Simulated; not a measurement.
**Single-point calculation, with input and output: Br$_{2}$**

- system: Br$_{2}$
- method: RKS B3LYP-D4/def2-TZVPPD

The input adds 2 ghost centres (basis functions without nuclei or electrons, not drawn) at the places of a partner molecule, so the energy is that in the basis of the pair. The geometry: rigid move from PBE0-D4/def2-TZVP.

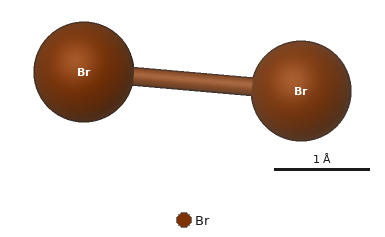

**Figure 1.** The structure as given in the input (ball-and-stick view, seen at an oblique angle).

### Input file
```yaml
crystal:
  periodic: [false, false, false]
  atoms:
    - {symbol: Br, position_ang: [-1.675850, -0.844816, 2.384875]}
    - {symbol: Br, position_ang: [-0.593332, -0.324145, 0.426723]}
basis:
  gaussian:
    orbitals: "def2-TZVPPD.json"
    ghost_atoms:
      - {symbol: Br, position_ang: [0.833523, 0.368667, -2.046571]}
      - {symbol: H, position_ang: [1.825382, 1.001003, -1.247773]}
hamiltonian: {xc: {name: B3LYP}, dispersion: d4}
```

Hardware: 4 threads of Arm Neoverse V1, 23 GiB of memory available, shared host.

Launched with:
```bash
dft run in.yaml --threads 4 --pin off --events-out ev --progress --plain --max-ram 9574MiB
```

### Log
```
Functional definition: B3LYP
  name "B3LYP"
  cite "Stephens, Devlin, Chabalowski & Frisch, J. Phys. Chem. 98, 11623 (1994) doi:10.1021/j100096a001"
  cite "Becke, Phys. Rev. A 38, 3098 (1988) doi:10.1103/PhysRevA.38.3098"
  cite "Lee, Yang & Parr, Phys. Rev. B 37, 785 (1988) doi:10.1103/PhysRevB.37.785"
  cite "Vosko, Wilk & Nusair, Can. J. Phys. 58, 1200 (1980) doi:10.1139/p80-159"
  parameter a0 = 0.2
  parameter ax = 0.72
  parameter ac = 0.81
  exchange = (1 - a0 - ax)*slater_x + ax*b88_x + a0*exact_x
  correlation = (1 - ac)*vwn_rpa_c + ac*lyp_c
1378 factors; their error is unknown
mean field evaluation 1: about -140093.4130 eV, gradient 1.1e1 eV
mean field evaluation 2: about -140093.5047 eV, gradient 6.0e0 eV
mean field evaluation 4: about -140093.5352 eV, gradient 2.0e-1 eV
mean field evaluation 8: about -140094.0404 eV, gradient 5.2e-3 eV
mean field -140094.04035528 eV, -5148.3610239055 hartree, gradient 6.0e-5 eV, S^2 0.000000; 0 other end points of the search recorded, 0 dependent functions left out
reference -140094.04059269 eV, -5148.3610326301 hartree; 35, 35 occupied and 153, 153 virtual orbitals, 1378 factors
Total energy: -140094.10816869 eV, -5148.3635160021 hartree
```

### Summary

| quantity | value |
| --- | --- |
| outcome | converged |
| total energy | −140094.1082 eV |
| mean-field energy | −140094.0406 eV |
| dispersion energy | −0.0676 eV |
| SCF solution under orbital rotations | stable |
| wall time | 2 s (CPU time 7.6 s) |
| peak memory | 0.45 GiB |
